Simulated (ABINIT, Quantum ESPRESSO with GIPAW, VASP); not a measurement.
# Do plane-wave codes agree on the shieldings of LiF (Griceite)?

The same structure and functional (PBE) go through three programs with their own PAW files. All values are calculated, scalar-relativistic and without spin-orbit coupling, include the cores, and leave out the macroscopic shape term.

Space group Fm-3m (No. 225); atoms are numbered in the order of the file.

```
F Li
1.0
     0.00000    2.01400    2.01400
     2.01400    0.00000    2.01400
     2.01400    2.01400    0.00000
F Li
1 1
Direct
  0.50000 0.50000 0.50000
  0.00000 0.00000 0.00000
```

- VASP 6.6.1: LCHIMAG, datasets F and Li_sv (PBE 64), 700 eV, mesh 8×8×8
- gipaw.x (a patched development version of Quantum ESPRESSO): pslibrary recipes F n and Li sl, 55 Ry, mesh 11×11×11
- ABINIT 10.8.3: converse method at zora 0, JTH 2.0 datasets, 22 Ha, mesh 5×5×5, four shifts

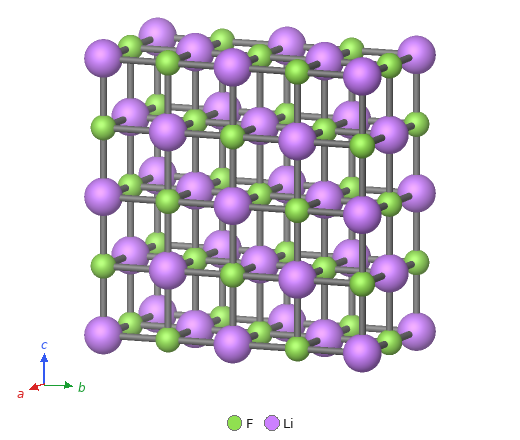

The structure (fluorine green, lithium purple). 1×2×2 conventional cells are drawn. Some periodic images of atoms are drawn too.

**Question.** How far do the isotropic shieldings agree, site by site?

```
site  like atoms  σ VASP (ppm)  σ gipaw.x (ppm)  σ ABINIT (ppm)  its Chern vector
  F1           1         361.2            361.9           361.8           2.9e-08
 Li2           1          81.4             81.1            81.7           2.5e-09
```

VASP and gipaw.x, which both use linear response, differ by -0.7 ppm on F1 and by +0.3 ppm on Li2, the extremes here. ABINIT's converse values lie +0.6 ppm (F1) and +0.3 ppm (Li2) from VASP's. VASP's shape term for a sphere would add 5.9 ppm to every site.

Wall times in the study that this comes from, which may hold more runs than are used here (PBE, LiF, 2 atoms), on shared hosts:

| program | run | k-mesh | cutoff | hardware | runs | wall time |
| --- | --- | --- | --- | --- | --- | --- |
| Quantum ESPRESSO | SCF | 11×11×11 | 55 Ry | 4 MPI ranks of Intel Xeon at 2.70GHz | 1 | 6.2 s |
| Quantum ESPRESSO's gipaw.x | NMR shieldings | 11×11×11 | 55 Ry | 4 MPI ranks of Intel Xeon at 2.70GHz | 1 | 44 s |

Each time is that of one step. Some steps read the files of earlier runs, which need not all be listed here.

[Logs are printed without paths, hosts, clocks, repeated set-up lines and the standing remarks that a program may print on its own settings, such as how far it seeks lower states.]

[Hosts, paths, dates, database ids (printed as entryN), source tags and the programs' standing remarks are cut or masked in the printed files.]

[This study's Quantum ESPRESSO runs used a patched development version (8.0dev).]
